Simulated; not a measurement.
**GeH5NO: single points with varied inputs**

How do the results and run time of GeH5NO respond when the settings are drawn wide?

Method: the settings change from run to run; program: unnamed code, Gaussian basis.

## (1) The relaxed structure

The geometry comes from an earlier relaxation with PBE0-D4 in a triple-zeta def2 set; it is a stationary point, not always the lowest conformer.

SMILES `[NH2][GeH2][OH]`, 8 atoms, charge 0, spin multiplicity 1.

Atoms are counted from 1 here; the program's logs count them from 0.

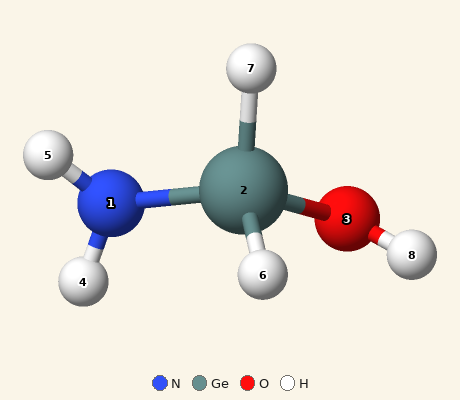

The geometry (nitrogen blue, germanium teal, oxygen red, hydrogen white); atoms are numbered from 1 in the order of the file.

Coordinates:

```xyz
8
charge 0, multiplicity 1
N    -1.0318    0.4925   -0.7945
Ge    0.4971    0.0554    0.0878
O     0.2948   -1.6582    0.5245
H    -1.8539    0.6555   -0.2334
H    -0.9432    1.2085   -1.4992
H     0.7490    0.8195    1.4109
H     1.6558    0.2427   -0.9068
H     0.7244   -1.8729    1.3548
```

## (2) wB97X/6-31G*

Options: a point charge of 0.50 e beside it.

Contents of in.yaml:

```yaml
crystal:
  periodic: [false, false, false]
  atoms:
    - {symbol: N, position_ang: [-1.031814, 0.492503, -0.794502]}
    - {symbol: Ge, position_ang: [0.497147, 0.055430, 0.087819]}
    - {symbol: O, position_ang: [0.294802, -1.658247, 0.524467]}
    - {symbol: H, position_ang: [-1.853929, 0.655504, -0.233380]}
    - {symbol: H, position_ang: [-0.943181, 1.208529, -1.499197]}
    - {symbol: H, position_ang: [0.748963, 0.819478, 1.410916]}
    - {symbol: H, position_ang: [1.655784, 0.242655, -0.906814]}
    - {symbol: H, position_ang: [0.724425, -1.872950, 1.354790]}
basis:
  gaussian: {orbitals: "6-31G*", point_charges: [{charge: 0.50, position_ang: [4.784, 0.774, 0.651]}]}
hamiltonian: {xc: {name: wB97X}}
output: {forces: true}
```

Launch:

```bash
$ dft run in.yaml --threads 2 --pin off --events-out ev --progress --plain --max-ram 4352MiB
```

The program printed:

```text
Functional definition: wB97X
  name "wB97X"
  cite "Chai & Head-Gordon, J. Chem. Phys. 128, 084106 (2008) doi:10.1063/1.2834918"
  cite "Becke, J. Chem. Phys. 107, 8554 (1997) doi:10.1063/1.475007"
  parameter omega = 0.3/bohr
  parameter cx = 0.157706
  parameter cx1 = 0.726479
  parameter cx2 = 1.04760
  parameter cx3 = -5.70635
  parameter cx4 = 13.2794
  parameter css1 = -4.33879
  parameter css2 = 18.2308
  parameter css3 = -31.7430
  parameter css4 = 17.2901
  parameter cos1 = 2.37031
  parameter cos2 = -11.3995
  parameter cos3 = 6.58405
  parameter cos4 = -3.78132
  # The coefficients of nought are those of the uniform gas.
  exchange = spin_sum(e_x_unif_sr(omega)*poly(b97_u_x, 1 - cx, cx1, cx2, cx3, cx4)) + cx*exact_x_sr(omega)
      + exact_x_lr(omega)
  correlation = spin_sum(e_c_pw_same_spin*poly(b97_u_same, 1, css1, css2, css3, css4))
      + integral(e_c_pw_opposite_spin*poly(b97_u_opposite, 1, cos1, cos2, cos3, cos4))
731 factors; integrals over basis functions are off by at most 5.3e-4 eV
197 factors; integrals over basis functions are off by at most 3.8e-6 eV
mean field evaluation 1: about -60123.1958 eV, gradient 6.0e1 eV
mean field evaluation 2: about -60121.9293 eV, gradient 6.7e1 eV
mean field evaluation 4: about -60129.5562 eV, gradient 2.4e0 eV
mean field evaluation 8: about -60129.6375 eV, gradient 1.4e-1 eV
mean field evaluation 16: about -60129.6375 eV, gradient 2.1e-5 eV
mean field -60129.63754501 eV, -2209.7234224471 hartree, gradient 2.1e-5 eV, S^2 0.000000; 0 other end points of the search recorded, 0 dependent functions left out
the calculation of the forces begins
reference -60129.63751501 eV, -2209.7234213445 hartree; 26, 26 occupied and 49, 49 virtual orbitals, 731 factors
Total energy: -60129.63751501 eV, -2209.7234213445 hartree
Atom 0 at    -1.031814     0.492503    -0.794502 Å, force     0.300506    -0.018091     0.035835 eV/Å
Atom 1 at     0.497147     0.055430     0.087819 Å, force    -0.590977    -0.141450    -0.043812 eV/Å
Atom 2 at     0.294802    -1.658247     0.524467 Å, force     0.033588    -0.004543    -0.223571 eV/Å
Atom 3 at    -1.853929     0.655504    -0.233380 Å, force    -0.099534    -0.014487     0.112509 eV/Å
Atom 4 at    -0.943181     1.208529    -1.499197 Å, force     0.003946     0.078519    -0.131441 eV/Å
Atom 5 at     0.748963     0.819478     1.410916 Å, force     0.126908     0.078910     0.066879 eV/Å
Atom 6 at     1.655784     0.242655    -0.906814 Å, force     0.166574     0.076885    -0.052333 eV/Å
Atom 7 at     0.724425    -1.872950     1.354790 Å, force     0.057684    -0.053434     0.254111 eV/Å
Dipole moment:    -0.014065     0.438581     0.240050 e Å
```

Run time: 4.1 s. Hardware: 2 threads of Arm Neoverse V1, shared host.

Largest force 0.609 eV/Å, dipole 2.40 D.

## (3) PBE-QIDH/def2-SVPD

This run has charge -1, multiplicity 2.

Edit in.yaml of step 2 so:

```diff
@@ -12,4 +12,6 @@
 basis:
-  gaussian: {orbitals: "6-31G*", point_charges: [{charge: 0.50, position_ang: [4.784, 0.774, 0.651]}]}
-hamiltonian: {xc: {name: wB97X}}
+  gaussian: {orbitals: def2-SVPD}
+total_charge: -1
+magnetization: {spin_polarized: true, initial_magnetization: 1}
+hamiltonian: {xc: {name: PBE-QIDH}}
 output: {forces: true}
```

The command is unchanged.

The program printed:

```text
Functional definition: PBE-QIDH
  name "PBE-QIDH"
  cite "Brémond, Sancho-García, Pérez-Jiménez & Adamo, J. Chem. Phys. 141, 031101 (2014) doi:10.1063/1.4890314"
  cite "Perdew, Burke & Ernzerhof, Phys. Rev. Lett. 77, 3865 (1996) doi:10.1103/PhysRevLett.77.3865"
  parameter a = 3^(-1/3)
  parameter c = 1/3
  exchange = (1 - a)*pbe_x + a*exact_x
  correlation = (1 - c)*pbe_c + c*(mp2_os + mp2_ss)
1176 factors; integrals over basis functions are off by at most 1.2e-3 eV
mean field evaluation 1: about -60096.5448 eV, gradient 1.9e1 eV
mean field evaluation 2: about -60096.5652 eV, gradient 1.9e1 eV
mean field evaluation 4: about -60098.3273 eV, gradient 2.3e0 eV
mean field evaluation 8: about -60098.4482 eV, gradient 3.8e-1 eV
mean field evaluation 16: about -60098.4852 eV, gradient 5.6e-2 eV
mean field evaluation 32: about -60098.4885 eV, gradient 8.3e-4 eV
mean field evaluation 64: about -60098.4850 eV, gradient 2.4e-1 eV
mean field -60098.48850670 eV, -2208.5787164025 hartree, gradient 5.6e-6 eV, S^2 0.750623; 6 other end points of the search recorded, 0 dependent functions left out
11 core orbitals not correlated: weight in the atoms' cores, before any rotation towards them, 1.000 or more for the frozen orbitals, at most 0.000 for the correlated occupied ones
reference -60098.48852092 eV, -2208.5787169251 hartree; 16, 15 occupied and 94, 95 virtual orbitals, 1176 factors
second order -19.78237426 eV of doubles, -0.00000000 eV of singles
the calculation of the forces begins
Total energy: -60105.08264567 eV, -2208.8210465401 hartree
Atom 0 at    -1.031814     0.492503    -0.794502 Å, force     0.161560    -0.341362     0.025080 eV/Å
Atom 1 at     0.497147     0.055430     0.087819 Å, force    -0.032604     0.431919     0.162462 eV/Å
Atom 2 at     0.294802    -1.658247     0.524467 Å, force     0.007581    -0.239185    -0.181127 eV/Å
Atom 3 at    -1.853929     0.655504    -0.233380 Å, force    -0.134221     0.069393     0.202764 eV/Å
Atom 4 at    -0.943181     1.208529    -1.499197 Å, force     0.098887     0.299167    -0.275884 eV/Å
Atom 5 at     0.748963     0.819478     1.410916 Å, force     0.050757    -0.190600    -0.414646 eV/Å
Atom 6 at     1.655784     0.242655    -0.906814 Å, force    -0.236367     0.001343     0.249307 eV/Å
Atom 7 at     0.724425    -1.872950     1.354790 Å, force     0.084406    -0.030675     0.232043 eV/Å
Dipole moment:     0.066267     0.064108     0.087327 e Å
```

Wall time 28 s (2 threads of Arm Neoverse V1, shared host); peak memory 0.77 GiB.

Largest force 0.463 eV/Å, ⟨S²⟩ 0.751.

## (4) HF/cc-pVTZ-DK

Options: charge -1, multiplicity 2, high accuracy.

Edit in.yaml of step 3 so:

```diff
@@ -12,6 +12,7 @@
 basis:
-  gaussian: {orbitals: def2-SVPD}
+  gaussian: {orbitals: cc-pVTZ-DK}
 total_charge: -1
 magnetization: {spin_polarized: true, initial_magnetization: 1}
-hamiltonian: {xc: {name: PBE-QIDH}}
+hamiltonian: {xc: {name: HF}}
+accuracy: high
 output: {forces: true}
```

Launched as before.

The program printed:

```text
Functional definition: HF
  name "HF"
  cite "Fock, Z. Phys. 61, 126 (1930) doi:10.1007/BF01340294"
  parent pbe
  exchange = exact_x
  correlation = 0
2979 factors; integrals over basis functions are off by at most 5.5e-9 eV
mean field evaluation 1: about -60661.9676 eV, gradient 2.0e1 eV
mean field evaluation 2: about -60661.9848 eV, gradient 2.0e1 eV
mean field evaluation 4: about -60664.1079 eV, gradient 2.6e0 eV
mean field evaluation 8: about -60664.2400 eV, gradient 3.1e-1 eV
mean field evaluation 16: about -60664.3119 eV, gradient 2.1e-1 eV
mean field evaluation 32: about -60662.4356 eV, gradient 1.3e1 eV
mean field evaluation 64: about -60664.2669 eV, gradient 2.9e-1 eV
mean field evaluation 96: about -60663.0727 eV, gradient 5.7e0 eV
mean field evaluation 128: about -60662.9402 eV, gradient 3.2e-1 eV
mean field evaluation 160: about -60664.0700 eV, gradient 3.8e-1 eV
mean field evaluation 192: about -60663.1728 eV, gradient 1.3e0 eV
mean field -60664.34213706 eV, -2229.3734537688 hartree, gradient 2.5e-8 eV, S^2 0.758441; 1 other end points of the search recorded, 0 dependent functions left out
the calculation of the forces begins
reference -60664.34213706 eV, -2229.3734537688 hartree; 27, 26 occupied and 146, 147 virtual orbitals, 2979 factors
Total energy: -60664.34213706 eV, -2229.3734537688 hartree
Relativity: scalar
Atom 0 at    -1.031814     0.492503    -0.794502 Å, force    -1.394972    -0.293941    -0.792263 eV/Å
Atom 1 at     0.497147     0.055430     0.087819 Å, force     1.942242     1.396441     0.446466 eV/Å
Atom 2 at     0.294802    -1.658247     0.524467 Å, force    -0.622915    -1.029648     0.790237 eV/Å
Atom 3 at    -1.853929     0.655504    -0.233380 Å, force     0.383479    -0.011424    -0.263457 eV/Å
Atom 4 at    -0.943181     1.208529    -1.499197 Å, force     0.098598    -0.426427     0.868404 eV/Å
Atom 5 at     0.748963     0.819478     1.410916 Å, force    -0.067898    -0.048640    -0.084109 eV/Å
Atom 6 at     1.655784     0.242655    -0.906814 Å, force    -0.043076    -0.074290     0.084122 eV/Å
Atom 7 at     0.724425    -1.872950     1.354790 Å, force    -0.295459     0.487930    -1.049400 eV/Å
Dipole moment:    -0.206961     0.049531     0.197088 e Å
```

It took 41 s on 2 threads of Arm Neoverse V1, shared host; peak memory 0.9 GiB.

Largest force 2.433 eV/Å, ⟨S²⟩ 0.758.

## (5) B97/def2-TZVP

Options: atoms shaken by 0.03 Å, relativity set to none.

Contents of in.yaml:

```yaml
crystal:
  periodic: [false, false, false]
  atoms:
    - {symbol: N, position_ang: [-1.041171, 0.539232, -0.794369]}
    - {symbol: Ge, position_ang: [0.516562, 0.060386, 0.039545]}
    - {symbol: O, position_ang: [0.314634, -1.623746, 0.498283]}
    - {symbol: H, position_ang: [-1.884249, 0.634215, -0.280212]}
    - {symbol: H, position_ang: [-0.955904, 1.231358, -1.505257]}
    - {symbol: H, position_ang: [0.776555, 0.826221, 1.411756]}
    - {symbol: H, position_ang: [1.580699, 0.237738, -0.922677]}
    - {symbol: H, position_ang: [0.670770, -1.905129, 1.277217]}
basis:
  gaussian: {orbitals: def2-TZVP}
hamiltonian: {xc: {name: B97}, pseudopotentials: {relativity: none}}
```

Launched as before.

The program printed:

```text
Functional definition: B97
  name "B97"
  cite "Becke, J. Chem. Phys. 107, 8554 (1997) doi:10.1063/1.475007"
  parameter cx = 0.1943
  parameter cx0 = 0.8094
  parameter cx1 = 0.5073
  parameter cx2 = 0.7481
  parameter css0 = 0.1737
  parameter css1 = 2.3487
  parameter css2 = -2.4868
  parameter cos0 = 0.9454
  parameter cos1 = 0.7471
  parameter cos2 = -4.5961
  exchange = spin_sum(e_x_unif_s*poly(b97_u_x, cx0, cx1, cx2)) + cx*exact_x
  correlation = spin_sum(e_c_pw_same_spin*poly(b97_u_same, css0, css1, css2))
      + integral(e_c_pw_opposite_spin*poly(b97_u_opposite, cos0, cos1, cos2))
915 factors; their error is unknown
mean field evaluation 1: about -60123.3547 eV, gradient 8.3e1 eV
mean field evaluation 2: about -60093.4586 eV, gradient 1.4e2 eV
mean field evaluation 4: about -60134.7010 eV, gradient 6.8e0 eV
mean field evaluation 8: about -60134.7831 eV, gradient 1.8e-1 eV
mean field evaluation 16: about -60134.9916 eV, gradient 8.0e-5 eV
mean field -60134.99159255 eV, -2209.9201800648 hartree, gradient 8.0e-5 eV, S^2 0.000000; 0 other end points of the search recorded, 0 dependent functions left out
reference -60134.99161431 eV, -2209.9201808647 hartree; 26, 26 occupied and 114, 114 virtual orbitals, 915 factors
Total energy: -60134.99161431 eV, -2209.9201808647 hartree
```

It took 4.3 s on 2 threads of Arm Neoverse V1, shared host; peak memory 0.32 GiB.

## (6) B97/aug-cc-pVDZ

Options: charge +1, multiplicity 2, atoms shaken by 0.03 Å.

Contents of in.yaml:

```yaml
crystal:
  periodic: [false, false, false]
  atoms:
    - {symbol: N, position_ang: [-1.088363, 0.487744, -0.774927]}
    - {symbol: Ge, position_ang: [0.544468, 0.063074, 0.078632]}
    - {symbol: O, position_ang: [0.272334, -1.678801, 0.527353]}
    - {symbol: H, position_ang: [-1.815923, 0.588125, -0.223545]}
    - {symbol: H, position_ang: [-0.948038, 1.210334, -1.495463]}
    - {symbol: H, position_ang: [0.754150, 0.774049, 1.379412]}
    - {symbol: H, position_ang: [1.656503, 0.232023, -0.941000]}
    - {symbol: H, position_ang: [0.769172, -1.838311, 1.376128]}
basis:
  gaussian: {orbitals: aug-cc-pVDZ}
total_charge: 1
magnetization: {spin_polarized: true, initial_magnetization: 1}
hamiltonian: {xc: {name: B97}}
```

Launched as before.

The program printed:

```text
Functional definition: B97
  name "B97"
  cite "Becke, J. Chem. Phys. 107, 8554 (1997) doi:10.1063/1.475007"
  parameter cx = 0.1943
  parameter cx0 = 0.8094
  parameter cx1 = 0.5073
  parameter cx2 = 0.7481
  parameter css0 = 0.1737
  parameter css1 = 2.3487
  parameter css2 = -2.4868
  parameter cos0 = 0.9454
  parameter cos1 = 0.7471
  parameter cos2 = -4.5961
  exchange = spin_sum(e_x_unif_s*poly(b97_u_x, cx0, cx1, cx2)) + cx*exact_x
  correlation = spin_sum(e_c_pw_same_spin*poly(b97_u_same, css0, css1, css2))
      + integral(e_c_pw_opposite_spin*poly(b97_u_opposite, cos0, cos1, cos2))
1210 factors; their error is unknown
mean field evaluation 1: about -60094.0268 eV, gradient 8.2e1 eV
mean field evaluation 2: about -59912.8161 eV, gradient 1.8e2 eV
mean field evaluation 4: about -60110.5293 eV, gradient 5.1e1 eV
mean field evaluation 8: about -60123.1097 eV, gradient 4.8e-1 eV
mean field evaluation 16: about -60123.2772 eV, gradient 6.0e-3 eV
mean field evaluation 32: about -60122.6119 eV, gradient 5.0e0 eV
mean field -60123.27721932 eV, -2209.4896847891 hartree, gradient 2.0e-5 eV, S^2 0.757861; 3 other end points of the search recorded, 0 dependent functions left out
reference -60123.27725420 eV, -2209.4896860708 hartree; 26, 25 occupied and 101, 102 virtual orbitals, 1210 factors
Total energy: -60123.27725420 eV, -2209.4896860708 hartree
```

It took 15 s on 2 threads of Arm Neoverse V1, shared host; peak memory 0.51 GiB.

⟨S²⟩ 0.758.

## (7) r2SCANh/STO-3G

Set apart from the defaults: charge +1, multiplicity 2, density fitting with cc-pVTZ-jkfit.

Contents of in.yaml:

```yaml
crystal:
  periodic: [false, false, false]
  atoms:
    - {symbol: N, position_ang: [-1.031814, 0.492503, -0.794502]}
    - {symbol: Ge, position_ang: [0.497147, 0.055430, 0.087819]}
    - {symbol: O, position_ang: [0.294802, -1.658247, 0.524467]}
    - {symbol: H, position_ang: [-1.853929, 0.655504, -0.233380]}
    - {symbol: H, position_ang: [-0.943181, 1.208529, -1.499197]}
    - {symbol: H, position_ang: [0.748963, 0.819478, 1.410916]}
    - {symbol: H, position_ang: [1.655784, 0.242655, -0.906814]}
    - {symbol: H, position_ang: [0.724425, -1.872950, 1.354790]}
basis:
  gaussian: {orbitals: STO-3G, fitting: {mean_field: cc-pVTZ-jkfit}}
total_charge: 1
magnetization: {spin_polarized: true, initial_magnetization: 1}
hamiltonian: {xc: {name: r2SCANh}}
output: {forces: true}
```

Same command.

The program printed:

```text
Functional definition: r2SCANh
  name "r2SCANh"
  cite "Bursch, Neugebauer, Ehlert & Grimme, J. Chem. Phys. 156, 134105 (2022) doi:10.1063/5.0086040"
  cite "Furness, Kaplan, Ning, Perdew & Sun, J. Phys. Chem. Lett. 11, 8208 (2020) doi:10.1021/acs.jpclett.0c02405"
  cite "Furness, Kaplan, Ning, Perdew & Sun, J. Phys. Chem. Lett. 11, 9248 (2020) doi:10.1021/acs.jpclett.0c03077"
  parent r2scan
  parameter a = 0.1
  parameter k0 = 0.174
  parameter k1 = 0.065
  parameter a1 = 4.9479
  exchange = (1 - a)*r2scan_x(k0 = k0, k1 = k1, a1 = a1) + a*exact_x
  correlation = r2scan_c
515 factors; integrals over basis functions are off by at most 1.8e-2 eV
mean field evaluation 1: about -59403.5123 eV, gradient 6.0e1 eV
mean field evaluation 2: about -59360.0017 eV, gradient 1.0e2 eV
mean field evaluation 4: about -59420.5971 eV, gradient 3.8e1 eV
mean field evaluation 8: about -59430.9849 eV, gradient 1.4e0 eV
mean field evaluation 16: about -59430.9994 eV, gradient 5.3e-3 eV
mean field evaluation 32: about -59431.0051 eV, gradient 1.4e-2 eV
mean field -59431.00162671 eV, -2184.0490260020 hartree, gradient 1.1e-5 eV, S^2 0.757640; 6 other end points of the search recorded, 0 dependent functions left out
the calculation of the forces begins
reference -59431.00163247 eV, -2184.0490262137 hartree; 26, 25 occupied and 7, 8 virtual orbitals, 515 factors
Total energy: -59431.00163247 eV, -2184.0490262137 hartree
Atom 0 at    -1.031814     0.492503    -0.794502 Å, force     3.461749    -1.245011     2.253163 eV/Å
Atom 1 at     0.497147     0.055430     0.087819 Å, force     0.809985     0.236265    -0.338217 eV/Å
Atom 2 at     0.294802    -1.658247     0.524467 Å, force    -1.892859     1.691036    -3.192784 eV/Å
Atom 3 at    -1.853929     0.655504    -0.233380 Å, force    -2.093130    -0.033965     0.773177 eV/Å
Atom 4 at    -0.943181     1.208529    -1.499197 Å, force    -0.091166     1.136092    -1.872173 eV/Å
Atom 5 at     0.748963     0.819478     1.410916 Å, force    -0.595056    -0.864289    -1.620293 eV/Å
Atom 6 at     1.655784     0.242655    -0.906814 Å, force    -1.295966    -0.162332     1.081119 eV/Å
Atom 7 at     0.724425    -1.872950     1.354790 Å, force     1.696444    -0.757795     2.916009 eV/Å
Dipole moment:    -0.176246     0.393604     0.173043 e Å
```

It took 5 s on 2 threads of Arm Neoverse V1, shared host.

Largest force 4.314 eV/Å, ⟨S²⟩ 0.758.

## (8) PBEsol/cc-pVDZ

This run has a point charge of 2.00 e beside it, D3(BJ) with three-body dispersion.

Edit in.yaml of step 7 so:

```diff
@@ -12,6 +12,4 @@
 basis:
-  gaussian: {orbitals: STO-3G, fitting: {mean_field: cc-pVTZ-jkfit}}
-total_charge: 1
-magnetization: {spin_polarized: true, initial_magnetization: 1}
-hamiltonian: {xc: {name: r2SCANh}}
+  gaussian: {orbitals: cc-pVDZ, point_charges: [{charge: 2.00, position_ang: [6.460, 0.318, 0.856]}]}
+hamiltonian: {xc: {name: PBEsol}, dispersion: d3bjatm}
 output: {forces: true}
```

Same command.

The program printed:

```text
Functional definition: PBEsol
  name "PBEsol"
  cite "Perdew et al., Phys. Rev. Lett. 100, 136406 (2008) doi:10.1103/PhysRevLett.100.136406"
  cite "Perdew, Burke & Ernzerhof, Phys. Rev. Lett. 77, 3865 (1996) doi:10.1103/PhysRevLett.77.3865"
  parent pbesol
  exchange = pbesol_x
  correlation = pbesol_c
998 factors; their error is unknown
mean field evaluation 1: about -60059.2749 eV, gradient 7.6e1 eV
mean field evaluation 2: about -59987.6283 eV, gradient 1.8e2 eV
mean field evaluation 4: about -60069.6314 eV, gradient 1.6e1 eV
mean field evaluation 8: about -60070.1322 eV, gradient 1.6e-1 eV
mean field evaluation 16: about -60070.1069 eV, gradient 2.6e-5 eV
mean field -60070.10687810 eV, -2207.5357107893 hartree, gradient 2.6e-5 eV, S^2 0.000000; 0 other end points of the search recorded, 0 dependent functions left out
the calculation of the forces begins
reference -60070.10691238 eV, -2207.5357120492 hartree; 26, 26 occupied and 54, 54 virtual orbitals, 998 factors
Total energy: -60070.15115950 eV, -2207.5373381007 hartree
Atom 0 at    -1.031814     0.492503    -0.794502 Å, force     0.795136    -0.754569    -0.026979 eV/Å
Atom 1 at     0.497147     0.055430     0.087819 Å, force    -0.872342     0.316988     0.031487 eV/Å
Atom 2 at     0.294802    -1.658247     0.524467 Å, force    -0.252599    -0.330979    -0.820590 eV/Å
Atom 3 at    -1.853929     0.655504    -0.233380 Å, force    -0.647691     0.118118     0.538618 eV/Å
Atom 4 at    -0.943181     1.208529    -1.499197 Å, force     0.061555     0.571033    -0.605112 eV/Å
Atom 5 at     0.748963     0.819478     1.410916 Å, force     0.265506     0.174378     0.289619 eV/Å
Atom 6 at     1.655784     0.242655    -0.906814 Å, force     0.422243     0.099841    -0.256016 eV/Å
Atom 7 at     0.724425    -1.872950     1.354790 Å, force     0.279354    -0.187260     0.890355 eV/Å
Dipole moment:    -0.261588     0.347476     0.159524 e Å
```

Run time: 1.1 s. Hardware: 2 threads of Arm Neoverse V1, shared host.

Largest force 1.097 eV/Å, dipole 2.23 D.

(Part 1 of 2 ends here.)
